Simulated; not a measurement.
# Infrared lines of Bi₂Se₃

Paraguanajuatite (Bi₂Se₃) in the trigonal space group R3̄m; a = 4.131 Å and c = 28.570 Å. The modes were computed with PBEsol by density-functional perturbation theory on 3 × 3 × 3 wavevectors (a plane-wave cutoff of 420 eV and 9 × 9 × 9 k-points), at the computed lattice constants. Each line is drawn with a width of 8 cm⁻¹, chosen for the plot; the lines are those of transverse modes, and the longitudinal ones of polar modes lie higher.

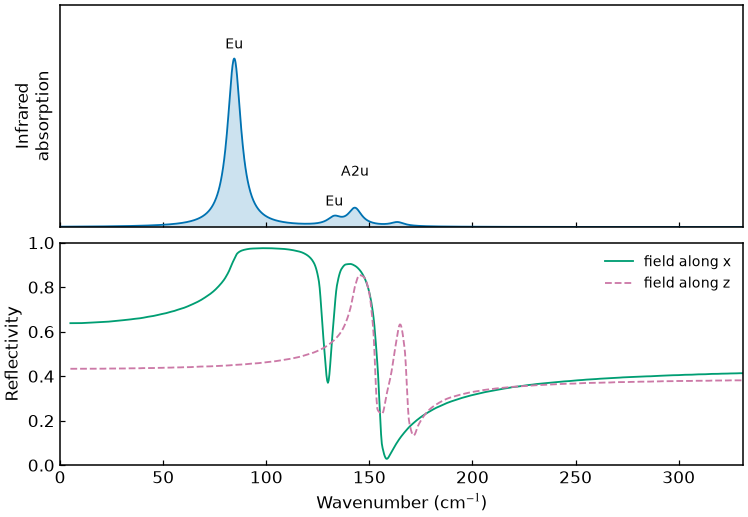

## Questions

1. At which wavenumber is the strongest infrared line?
2. How many lines does the infrared spectrum show, counting those above 3 % of the strongest?

## Answers

1. 84.5 cm⁻¹.
2. Three, although there are 12 optical modes at the zone centre.

| frequency (cm⁻¹) | modes | symmetry | infrared (strongest = 100) |
| --- | --- | --- | --- |
| 41.8 | 2 | Eg | 0 |
| 70.5 | 1 | A1g | 0 |
| 84.5 | 2 | Eu | 100 |
| 133.0 | 2 | Eu | 4.7 |
| 137.2 | 2 | Eg | 0 |
| 143.0 | 1 | A2u | 10 |
| 163.6 | 1 | A2u | 2.3 |
| 175.9 | 1 | A1g | 0 |

With the field along x more than 80 % of the light is reflected from about 75 to 125 cm⁻¹ and from about 135 to 150 cm⁻¹: reststrahlen bands. The reflectivity treats each mode as an oscillator whose damping is assumed to be 2 % of its frequency.

Run time: 58 s on 1 × NVIDIA GB200 (shared by up to 2 runs) with 16 threads of Arm Neoverse V2, shared host (DFPT phonons, PBEsol, Bi2Se3, 5 atoms, k-mesh 9×9×9, cutoff 420 eV, q-mesh 3×3×3).
